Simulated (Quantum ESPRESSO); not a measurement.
# Infrared spectrum of LiH from first principles

LiH in the cubic space group Fm3̄m; a = 3.878 Å. The modes were computed with PBE+D3(BJ) in Quantum ESPRESSO (a plane-wave cutoff of 612 eV and 12 × 12 × 12 k-points), at the computed lattice constants. Each line is drawn with a width of 12 cm⁻¹, chosen for the plot; the lines are those of transverse modes, and the longitudinal ones of polar modes lie higher.

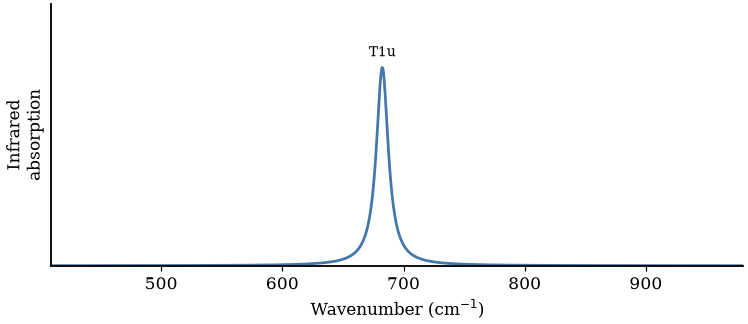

With two atoms in the primitive cell there are 3 optical modes. The two transverse ones lie at 682.5 cm⁻¹; the longitudinal one is lifted by its electric field.

Wall times in the study that this comes from, which may hold more runs than are used here (PBE+D3(BJ), LiH, 2 atoms, k-mesh 12×12×12, cutoff 45 Ry), on shared hosts:

| program | run | hardware | wall time |
| --- | --- | --- | --- |
| Quantum ESPRESSO's pw.x | SCF | 4 MPI ranks of Arm Neoverse V2 | 1.3 s |
| Quantum ESPRESSO's ph.x | phonons by linear response | 4 MPI ranks of Arm Neoverse V2 | 8.7 s |
| Quantum ESPRESSO's dynmat.x | zone-centre modes, IR and Raman | 1 thread of Arm Neoverse V2 | 0.45 s |

Each time is that of one step. Some steps read the files of earlier runs, which need not all be listed here.

[This study's Quantum ESPRESSO runs used version 7.5.]
